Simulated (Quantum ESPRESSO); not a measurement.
# CaSe (Fm-3m): potentials for phonons, part 2 of 3

Wanted: the same phonon run on CaSe (Fm-3m) at several levels.

Quantum ESPRESSO 7.5; DFT LDA, scalar-relativistic, plane waves, GBRV ultrasoft pseudopotentials.

So far. Step 2 (A probe with smearing): A gap of 1.9 eV opens on this mesh, so the crystal is taken as an insulator; the start stands at -3.1 GPa. Step 4 (Self-consistent run for the response): The cell stands at -0.005 GPa, close enough for phonons.

The database entry behind the starting cell differs from later determinations by our own check (0.1 to 0.3 % short, probably kX units), so it need not match the best structure at ambient conditions.

### Step 5. Linear response at Γ

At q = 0 one unit cell holds all displacements; symmetry groups them into irreducible representations that are solved one by one. The response to a field gives ε∞ and the Born charges, which polar modes need.

ph.in reads:

```
phonons
&inputph
   prefix = 'x'
   outdir = './tmp'
   fildyn = 'g.dyn'
   tr2_ph = 1.0d-18
   epsil = .true.
/
0.000000000000 0.000000000000 0.000000000000
```

On the command line:

```sh
$ OMP_NUM_THREADS=1 mpirun -n 4 ph.x -nk 4 -in ph.in > ph.out
```

Log:

```text
[banners, grids, parts of the stress and lines that vanish by symmetry left out]
[banner, memory and clock lines left out]
Program PHONON v.7.5

     ./tmp/x.save/

     IMPORTANT: XC functional enforced from input :
     Exchange-correlation= PZ
                           (   1   1   0   0   0   0   0)
     Any further DFT definition will be discarded
     Please, verify this is what you really want

     G-vector sticks info

     Reading collected, re-writing distributed wavefunctions in ./tmp/

     Number and degeneracy of irreps per q-point
       N         xq(1)         xq(2)         xq(3)   N irreps
       1   0.000000000   0.000000000   0.000000000       2
        3   3

     Calculation of q =    0.0000000   0.0000000   0.0000000

     phonons

     bravais-lattice index     =            0
     lattice parameter (alat)  =       7.7385  a.u.
     unit-cell volume          =     327.6900 (a.u.)^3
     number of atoms/cell      =            2
     number of atomic types    =            2
     kinetic-energy cut-off    =      40.0000  Ry
     charge density cut-off    =     240.0000  Ry
     convergence threshold     =      1.0E-18
     beta                      =       0.7000
     number of iterations used =            4
     Exchange-correlation= PZ
                           (   1   1   0   0   0   0   0)

     celldm(1)=    7.73855  celldm(2)=    0.00000  celldm(3)=    0.00000
     celldm(4)=    0.00000  celldm(5)=    0.00000  celldm(6)=    0.00000

     crystal axes: (cart. coord. in units of alat)
               a(1) = (  0.0000  0.7071  0.7071 )
               a(2) = (  0.7071  0.0000  0.7071 )
               a(3) = (  0.7071  0.7071  0.0000 )

     reciprocal axes: (cart. coord. in units 2 pi/alat)
               b(1) = ( -0.7071  0.7071  0.7071 )
               b(2) = (  0.7071 -0.7071  0.7071 )
               b(3) = (  0.7071  0.7071 -0.7071 )

     Atoms inside the unit cell:

     Cartesian axes

     site n.  atom      mass           positions (alat units)
        1  Ca     40.0780   tau(    1) = (    0.00000    0.00000    0.00000  )
        2  Se     78.9710   tau(    2) = (    0.70711    0.70711    0.70711  )

     Computing dynamical matrix for
                    q = (   0.0000000   0.0000000   0.0000000 )

     49 Sym.Ops. (with q -> -q+G )

     G cutoff =  364.0578  (  20539 G-vectors)     FFT grid: ( 40, 40, 40)
     G cutoff =  242.7052  (  11191 G-vectors)  smooth grid: ( 32, 32, 32)
     number of k points=    29
                       cart. coord. in units 2pi/alat
        k(    1) = (   0.0000000   0.0000000   0.0000000), wk =   0.0039062
        k(    2) = (   0.0883883   0.0883883  -0.0883883), wk =   0.0312500
        k(    3) = (   0.1767767   0.1767767  -0.1767767), wk =   0.0312500
        [... further k-points left out ...]

     PseudoPot. # 1 for Ca read from file:
     ./pseudo/Ca.upf
     Pseudo is Ultrasoft + core correction, Zval = 10.0
     Using radial grid of  845 points,  6 beta functions with:
                l(1) =   0
                l(2) =   0
                l(3) =   1
                l(4) =   1
                l(5) =   2
                l(6) =   2
     Q(r) pseudized with  8 coefficients,  rinner =    1.500   1.500   1.500
                                                       1.500   1.500

     PseudoPot. # 2 for Se read from file:
     ./pseudo/Se.upf
     Pseudo is Ultrasoft + core correction, Zval =  6.0
     Using radial grid of  877 points,  6 beta functions with:
                l(1) =   0
                l(2) =   0
                l(3) =   1
                l(4) =   1
                l(5) =   2
                l(6) =   2
     Q(r) pseudized with  8 coefficients,  rinner =    1.300   1.300   1.300
                                                       1.300   1.300

     Mode symmetry, O_h (m-3m)  point group:

     Electric field:
     Dielectric constant
     Born effective charges as d Force / d E

     Atomic displacements:
     There are    2 irreducible representations

     Representation     1      3 modes -  To be done

     Representation     2      3 modes -  To be done

     Alpha used in Ewald sum =   2.4000

     Electric Fields Calculation

      iter #   1   av.it.:   6.8
      thresh= 1.000E-02 alpha_mix =  0.700 |ddv_scf|^2 =  2.580E-07

      iter #   2   av.it.:  15.1
      thresh= 5.079E-05 alpha_mix =  0.700 |ddv_scf|^2 =  1.783E-08

      iter #   3   av.it.:  14.3
      thresh= 1.335E-05 alpha_mix =  0.700 |ddv_scf|^2 =  1.600E-10

      iter #   4   av.it.:  15.5
      thresh= 1.265E-06 alpha_mix =  0.700 |ddv_scf|^2 =  1.746E-11

      iter #   5   av.it.:  14.9
      thresh= 4.179E-07 alpha_mix =  0.700 |ddv_scf|^2 =  1.958E-13

      iter #   6   av.it.:  14.5
      thresh= 4.425E-08 alpha_mix =  0.700 |ddv_scf|^2 =  1.073E-15

      iter #   7   av.it.:  15.0
      thresh= 3.276E-09 alpha_mix =  0.700 |ddv_scf|^2 =  3.207E-17

      iter #   8   av.it.:  14.9
      thresh= 5.663E-10 alpha_mix =  0.700 |ddv_scf|^2 =  5.063E-20

     End of electric fields calculation

          Dielectric constant in cartesian axis

          (       6.080290250      -0.000000000      -0.000000000 )
          (       0.000000000       6.080290250      -0.000000000 )
          (      -0.000000000      -0.000000000       6.080290250 )

          Effective charges (d Force / dE) in cartesian axis without acoustic sum rule applied (asr)

           atom    1  Ca    Mean Z*:        2.35372
      Ex  (        2.35372       -0.00000        0.00000 )
      Ey  (       -0.00000        2.35372       -0.00000 )
      Ez  (        0.00000        0.00000        2.35372 )
           atom    2  Se    Mean Z*:       -2.36168
      Ex  (       -2.36168        0.00000        0.00000 )
      Ey  (        0.00000       -2.36168       -0.00000 )
      Ez  (        0.00000       -0.00000       -2.36168 )

          Effective charges Sum: Mean:       -0.00796
             -0.00796        0.00000        0.00000
              0.00000       -0.00796        0.00000
              0.00000       -0.00000       -0.00796

          Effective charges (d Force / dE) in cartesian axis with asr applied:
           atom    1  Ca    Mean Z*:        2.35770
      E*x (        2.35770       -0.00000        0.00000 )
      E*y (       -0.00000        2.35770        0.00000 )
      E*z (       -0.00000        0.00000        2.35770 )
           atom    2  Se    Mean Z*:       -2.35770
      E*x (       -2.35770        0.00000       -0.00000 )
      E*y (        0.00000       -2.35770       -0.00000 )
      E*z (        0.00000       -0.00000       -2.35770 )

     Representation #   1 modes #   1   2   3

     Self-consistent Calculation

      iter #   1   av.it.:   5.8
      thresh= 1.000E-02 alpha_mix =  0.700 |ddv_scf|^2 =  9.757E-08

      iter #   2   av.it.:  15.5
      thresh= 3.124E-05 alpha_mix =  0.700 |ddv_scf|^2 =  8.025E-09

      iter #   3   av.it.:  15.6
      thresh= 8.958E-06 alpha_mix =  0.700 |ddv_scf|^2 =  5.055E-10

      iter #   4   av.it.:  16.0
      thresh= 2.248E-06 alpha_mix =  0.700 |ddv_scf|^2 =  1.057E-11

      iter #   5   av.it.:  15.6
      thresh= 3.251E-07 alpha_mix =  0.700 |ddv_scf|^2 =  2.404E-13

      iter #   6   av.it.:  15.6
      thresh= 4.903E-08 alpha_mix =  0.700 |ddv_scf|^2 =  1.289E-15

[...]
End of self-consistent calculation

     Convergence has been achieved

     Representation #   2 modes #   4   5   6

     Self-consistent Calculation

[...]
iter #   2   av.it.:  15.2
      thresh= 1.099E-04 alpha_mix =  0.700 |ddv_scf|^2 =  1.852E-07

      iter #   3   av.it.:  15.9
      thresh= 4.304E-05 alpha_mix =  0.700 |ddv_scf|^2 =  6.033E-10

      iter #   4   av.it.:  16.0
      thresh= 2.456E-06 alpha_mix =  0.700 |ddv_scf|^2 =  2.404E-11

      iter #   5   av.it.:  15.0
      thresh= 4.903E-07 alpha_mix =  0.700 |ddv_scf|^2 =  2.263E-13

      iter #   6   av.it.:  16.3
      thresh= 4.757E-08 alpha_mix =  0.700 |ddv_scf|^2 =  4.437E-16

      iter #   7   av.it.:  15.5
      thresh= 2.106E-09 alpha_mix =  0.700 |ddv_scf|^2 =  2.040E-17

      iter #   8   av.it.:  16.0
      thresh= 4.517E-10 alpha_mix =  0.700 |ddv_scf|^2 =  2.399E-20

     End of self-consistent calculation

     Convergence has been achieved

     Number of q in the star =    1
     List of q in the star:
          1   0.000000000   0.000000000   0.000000000

          Dielectric constant in cartesian axis

          (       6.080290250      -0.000000000      -0.000000000 )
          (       0.000000000       6.080290250      -0.000000000 )
          (      -0.000000000      -0.000000000       6.080290250 )

          Effective charges (d Force / dE) in cartesian axis without acoustic sum rule applied (asr)

           atom    1  Ca    Mean Z*:        2.35372
      Ex  (        2.35372       -0.00000        0.00000 )
      Ey  (       -0.00000        2.35372       -0.00000 )
      Ez  (        0.00000        0.00000        2.35372 )
           atom    2  Se    Mean Z*:       -2.36168
      Ex  (       -2.36168        0.00000        0.00000 )
      Ey  (        0.00000       -2.36168       -0.00000 )
      Ez  (        0.00000       -0.00000       -2.36168 )

          Effective charges Sum: Mean:       -0.00796
             -0.00796        0.00000        0.00000
              0.00000       -0.00796        0.00000
              0.00000       -0.00000       -0.00796

          Effective charges (d Force / dE) in cartesian axis with asr applied:
           atom    1  Ca    Mean Z*:        2.35770
      E*x (        2.35770       -0.00000        0.00000 )
      E*y (       -0.00000        2.35770        0.00000 )
      E*z (       -0.00000        0.00000        2.35770 )
           atom    2  Se    Mean Z*:       -2.35770
      E*x (       -2.35770        0.00000       -0.00000 )
      E*y (        0.00000       -2.35770       -0.00000 )
      E*z (        0.00000       -0.00000       -2.35770 )

     Diagonalizing the dynamical matrix

     q = (    0.000000000   0.000000000   0.000000000 )

 **************************************************************************
     freq (    1) =      -0.248562 [THz] =      -8.291134 [cm-1]
     freq (    2) =      -0.248562 [THz] =      -8.291134 [cm-1]
     freq (    3) =      -0.248562 [THz] =      -8.291134 [cm-1]
     freq (    4) =       5.745479 [THz] =     191.648564 [cm-1]
     freq (    5) =       5.745479 [THz] =     191.648564 [cm-1]
     freq (    6) =       5.745479 [THz] =     191.648564 [cm-1]
 **************************************************************************

     Mode symmetry, O_h (m-3m)  point group:

     freq (   1-   3) =         -8.3  [cm-1]   --> T_1u G_15  G_4- I
     freq (   4-   6) =        191.6  [cm-1]   --> T_1u G_15  G_4- I
```

Run time: 61 s. Hardware: 4 MPI ranks of Arm Neoverse V1, shared host.

Numbers from this step:

- miss of the charge sum rule: 0.007960 e
- largest acoustic frequency at the zone centre before the sum rule: -8.29 cm⁻¹
- highest optical zone-centre mode (no LO-TO term): 191.7 cm⁻¹
- lowest optical zone-centre mode: 191.7 cm⁻¹
- mean high-frequency dielectric constant: 6.080
- largest Born charge in size (third of the trace): 2.362 e

Born charge (rows field, columns displacement), before the sum rule (e), principal values of the symmetric part by kind of site:

| atom | atoms with these values | low | middle | high | mean |
| --- | --- | --- | --- | --- | --- |
| Ca1 | 1 | 2.35 | 2.35 | 2.35 | 2.35 |
| Se2 | 1 | -2.36 | -2.36 | -2.36 | -2.36 |

In full for Ca1:

```
2.35 0.00 0.00
0.00 2.35 0.00
0.00 0.00 2.35
```

High-frequency dielectric tensor:

```
6.08 0.00 0.00
0.00 6.08 0.00
0.00 0.00 6.08
```

The acoustic modes at Γ come out as far as 8.3 cm⁻¹ from zero, where they should vanish, a small numerical error; the Born charges miss their sum rule by 0.0080 e, which is good.

### Step 6. Modes with the sum rule

A rigid shift of the crystal must cost nothing, but grids and finite bases break this; the acoustic sum rule is imposed before the matrix is diagonalised again. With Born charges the intensities follow, and the static dielectric tensor.

dynmat.in reads:

```
&input
   fildyn = 'g.dyn'
   asr = 'simple'
   fileig = 'dynmat.eig'
   lperm = .true.
/
```

On the command line:

```sh
$ dynmat.x -in dynmat.in > dynmat.out
```

Log:

```text
[banner, memory and clock lines left out]
Program DYNMAT v.7.5

     Reading Dynamical Matrix from file g.dyn
     ...Force constants read
     ...epsilon and Z* read
     A direction for q was not specified:TO-LO splitting will be absent

     Polarizability (A^3 units)
     multiply by 0.371274 for Clausius-Mossotti correction
        19.631127    0.000000   -0.000000
        -0.000000   19.631127   -0.000000
        -0.000000   -0.000000   19.631127

     IR activities are in (D/A)^2/amu units

# mode   [cm-1]    [THz]      IR
    1     -0.00   -0.0000    0.0000
    2     -0.00   -0.0000    0.0000
    3     -0.00   -0.0000    0.0000
    4    191.88    5.7524    4.8239
    5    191.88    5.7524    4.8239
    6    191.88    5.7524    4.8239

Electronic dielectric permittivity tensor (relative, adimensional)
         6.080290    0.000000   -0.000000
        -0.000000    6.080290   -0.000000
        -0.000000   -0.000000    6.080290

 ... with zone-center polar mode contributions
        11.835065    0.000000    0.000000
         0.000000   11.835065    0.000000
         0.000000    0.000000   11.835065
```

It took 0.46 s on 1 thread.

Numbers from this step:

```
highest optical zone-centre mode (no LO-TO term) : 191.9 cm⁻¹
lowest optical zone-centre mode                  : 191.9 cm⁻¹
mean static dielectric constant                  : 11.84
```

Unit eigenvectors of the mass-weighted matrix after the sum rule; no LO-TO term. The modes at Γ (shares of kinetic energy by element, %):

| mode | frequency (cm⁻¹) | symmetry | Ca % | Se % |
| --- | --- | --- | --- | --- |
| 1 | 0.0 | acoustic | 34 | 66 |
| 2 | 0.0 | acoustic | 34 | 66 |
| 3 | 0.0 | acoustic | 34 | 66 |
| 4 | 191.9 | T1u | 66 | 34 |
| 5 | 191.9 | T1u | 66 | 34 |
| 6 | 191.9 | T1u | 66 | 34 |

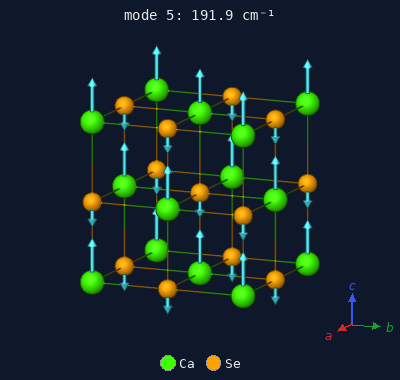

Displacement patterns of mode 5 at Γ; arrows are exaggerated. Some periodic images of atoms are drawn too.

Degenerate modes summed, no LO-TO term. Infrared lines, with heights relative to the strongest:

```
position (cm⁻¹)  lines merged  label  IR intensity, relative
            192             3    T1u                     100
```

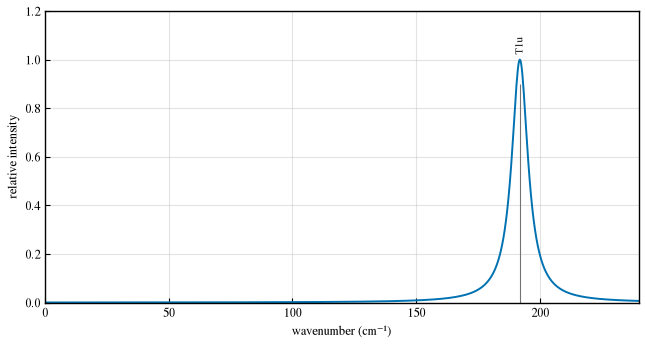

The infrared spectrum, broadened with Lorentzians of width 8 cm⁻¹; bars mark the lines.

Static dielectric tensor (ions relaxed, fixed cell):

```
11.84  0.00  0.00
 0.00 11.84  0.00
 0.00  0.00 11.84
```

The rule moves no optical mode by more than 0.3 cm⁻¹.

### Step 7. Modes along a direction of q (1 0 0)

A longitudinal polar mode sets up a macroscopic field that stiffens it; the term hangs on the direction from which q goes to zero.

dynmat.in reads:

```
&input
   fildyn = 'g.dyn'
   asr = 'simple'
   fileig = 'dynmat.eig'
   q(1) = 1.0
   q(2) = 0.0
   q(3) = 0.0
/
```

On the command line:

```sh
$ dynmat.x -in dynmat.in > dynmat.out
```

Log:

```text
[banner, memory and clock lines left out]
Program DYNMAT v.7.5

     Reading Dynamical Matrix from file g.dyn
     ...Force constants read
     ...epsilon and Z* read

     Polarizability (A^3 units)
     multiply by 0.371274 for Clausius-Mossotti correction
        19.631127    0.000000   -0.000000
        -0.000000   19.631127   -0.000000
        -0.000000   -0.000000   19.631127

     IR activities are in (D/A)^2/amu units

# mode   [cm-1]    [THz]      IR
    1     -0.00   -0.0000    0.0000
    2     -0.00   -0.0000    0.0000
    3      0.00    0.0000    0.0000
    4    191.88    5.7524    4.8239
    5    191.88    5.7524    4.8239
    6    267.70    8.0255    4.8239
```

It took 0.46 s on 1 thread.

Numbers from this step:

* highest mode moved by the LO-TO term: 267.7 cm⁻¹

Zone-centre frequencies as printed; negative means imaginary. Modes:

```
mode  frequency (cm⁻¹)
   1                 0
   2                 0
   3                 0
   4             191.9
   5             191.9
   6             267.7
```

The field moves one mode, from 192 to 268 cm⁻¹; the others stay.

### Step 8. Relaxing the cell and atoms, LDA, JTH PAW

Each level has its own equilibrium cell, and frequencies belong to that cell.

The potential files change with the level, under the same file names as before.

This step: DFT LDA, scalar-relativistic, plane waves, JTH PAW pseudopotentials (Quantum ESPRESSO 7.5).

relax.in reads:

```
&control
   calculation = 'vc-relax'
   prefix = 'x'
   outdir = './tmp'
   pseudo_dir = './pseudo'
   tprnfor = .true.
   tstress = .true.
   forc_conv_thr = 2.0d-05
   etot_conv_thr = 1.0d-07
   nstep = 40
/
&system
   ibrav = 0
   nat = 2
   ntyp = 2
   ecutwfc = 40.0
   ecutrho = 200.0
   occupations = 'fixed'
   nbnd = 10
/
&electrons
   conv_thr = 1.0d-11
   mixing_beta = 0.7
   electron_maxstep = 100
/
&ions
/
&cell
   press_conv_thr = 0.2
/
ATOMIC_SPECIES
 Ca     40.0780  Ca.upf
 Se     78.9710  Se.upf
CELL_PARAMETERS angstrom
     0.000000000    2.895646382    2.895646382
     2.895646382    0.000000000    2.895646382
     2.895646382    2.895646382    0.000000000
ATOMIC_POSITIONS crystal
 Ca     0.000000000   0.000000000   0.000000000
 Se     0.500000000   0.500000000   0.500000000
K_POINTS automatic
 8 8 8 0 0 0
```

On the command line:

```sh
$ OMP_NUM_THREADS=1 mpirun -n 4 pw.x -nk 4 -in relax.in > relax.out
```

Log:

```text
[banners, grids, parts of the stress and lines that vanish by symmetry left out]
[banner, memory and clock lines left out]
Program PWSCF v.7.5

[...]
kinetic-energy cutoff     =      40.0000  Ry
     charge density cutoff     =     200.0000  Ry
     scf convergence threshold =      1.0E-11
[...]
energy convergence thresh.=      1.0E-07
     force convergence thresh. =      2.0E-05
     press convergence thresh. =      2.0E-01
     Exchange-correlation= SLA PW NOGX NOGC
                           (   1   4   0   0   0   0   0)
[...]
48 Sym. Ops., with inversion, found
[...]
number of k points=    29
[...]
End of self-consistent calculation
[...]
highest occupied, lowest unoccupied level (ev):     6.4142    8.1154
!    total energy              =    -313.39643769 Ry
[...]
convergence has been achieved in  14 iterations
[...]
press convergence thresh. =      2.0E-01
     Exchange-correlation= SLA PW NOGX NOGC
                           (   1   4   0   0   0   0   0)
[...]
48 Sym. Ops., with inversion, found
[...]
number of k points=    29
[...]
c_bands:  1 eigenvalues not converged
     c_bands:  1 eigenvalues not converged
     c_bands:  1 eigenvalues not converged
     c_bands:  1 eigenvalues not converged
[...]
End of self-consistent calculation
[...]
highest occupied, lowest unoccupied level (ev):     6.4253    8.1237
!    total energy              =    -313.39643663 Ry
[...]
convergence has been achieved in  17 iterations
[...]
atom    1 type  1   force =     0.00000000   -0.00000000   -0.00000000
     atom    2 type  2   force =     0.00000000   -0.00000000   -0.00000000
     Total force =     0.000000     Total SCF correction =     0.000000
[...]
total   stress  (Ry/bohr**3)                   (kbar)     P=       -0.01
[...]
XML data file, charge density, pseudopotentials, collected wavefunctions
```

It took 14 s on 4 MPI ranks; 55 s of CPU time.

Little changed from the start: no atom moved by 0.005 Å and no cell edge by 0.1 %.

This step gave:

```
volume per atom   : 24.26 Å³
pressure          : -0.001 GPa
gap on the k-mesh : 1.698 eV
```

### Step 9. Self-consistent run for the response, LDA, JTH PAW

scf.in reads:

```
&control
   calculation = 'scf'
   prefix = 'x'
   outdir = './tmp'
   pseudo_dir = './pseudo'
   tprnfor = .true.
   tstress = .true.
/
&system
   ibrav = 0
   nat = 2
   ntyp = 2
   ecutwfc = 40.0
   ecutrho = 200.0
   occupations = 'fixed'
   nbnd = 10
/
&electrons
   conv_thr = 1.0d-12
   mixing_beta = 0.7
   electron_maxstep = 100
/
ATOMIC_SPECIES
 Ca     40.0780  Ca.upf
 Se     78.9710  Se.upf
CELL_PARAMETERS angstrom
     0.000000000    2.894690138    2.894690138
     2.894690138    0.000000000    2.894690138
     2.894690138    2.894690138    0.000000000
ATOMIC_POSITIONS crystal
 Ca     0.000000000   0.000000000   0.000000000
 Se     0.500000000   0.500000000   0.500000000
K_POINTS automatic
 8 8 8 0 0 0
```

On the command line:

```sh
$ OMP_NUM_THREADS=1 mpirun -n 4 pw.x -nk 4 -in scf.in > scf.out
```

Log:

```text
[banners, grids, parts of the stress and lines that vanish by symmetry left out]
[banner, memory and clock lines left out]
Program PWSCF v.7.5

[...]
kinetic-energy cutoff     =      40.0000  Ry
     charge density cutoff     =     200.0000  Ry
     scf convergence threshold =      1.0E-12
[...]
Exchange-correlation= SLA PW NOGX NOGC
                           (   1   4   0   0   0   0   0)
[...]
48 Sym. Ops., with inversion, found
[...]
number of k points=    29
[...]
End of self-consistent calculation
[...]
highest occupied, lowest unoccupied level (ev):     6.4253    8.1237
!    total energy              =    -313.39643663 Ry
[...]
convergence has been achieved in  14 iterations
[...]
atom    1 type  1   force =     0.00000000    0.00000000    0.00000000
     atom    2 type  2   force =     0.00000000    0.00000000    0.00000000
     Total force =     0.000000     Total SCF correction =     0.000000
[...]
total   stress  (Ry/bohr**3)                   (kbar)     P=       -0.01
[...]
XML data file, charge density, pseudopotentials, collected wavefunctions
```

The job ended after 4.4 s (4 MPI ranks; 17 s of CPU time).

(Continued in part 3 of 3.)

[Host names and launcher messages were left out of these logs when they were recorded.]

[Logs are printed without paths, hosts, clocks, repeated set-up lines and the standing remarks that a program may print on its own settings, such as how far it seeks lower states.]

[Hosts, paths, dates, database ids (printed as entryN), source tags and the programs' standing remarks are cut or masked in the printed files.]
